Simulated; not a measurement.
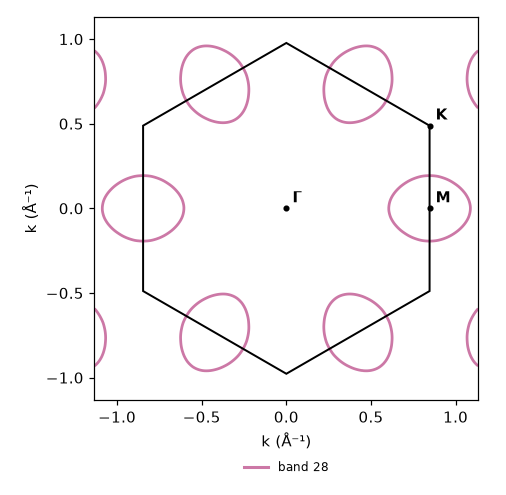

Constant-energy contours of one free-standing CdI2 layer cut from the bulk crystal (space group of the slab cell P-3m1), 0.30 eV above the conduction-band minimum (one colour a band).

Method: DFT PBE, scalar-relativistic, plane waves, PAW; levels and slopes on a dense k mesh at the converged density. No spin polarisation. k mesh for the levels: 54×54×1. Unrelaxed database geometry. The cell comes from a database of computed structures, not from a measurement.

Masses come from a second pass at points close to the extrema; at the energies drawn a band may no longer be parabolic.

### Where are the valleys, how many are there, and what are their masses?

Band 28 forms the conduction edge. Within this energy: three equivalent minima at M, principal masses 0.37 and 0.69 mₑ. Further from the edge, not drawn: one minimum at Γ, 0.36 eV above the edge, mass 0.32 mₑ in all directions.

### And the gap?

The gap is indirect, 2.49 eV at this level of theory, which underestimates gaps and can reorder valleys that lie close.

Spin-orbit coupling, left out here, can change the gap, its kind, the place of the band edges and the masses, since the compound holds Cd and I.

Cost: the run behind this (3 atoms in its input) needed 2 min of wall time on one thread of Arm Neoverse V1, with a peak memory of 1.2 GiB. Launch command: `dft run input.yaml --threads 1 --pin off --max-ram 3072MiB --backend cpu --events-out ev --progress --plain --runs-dir out`. The host was shared, and the program was a development build.
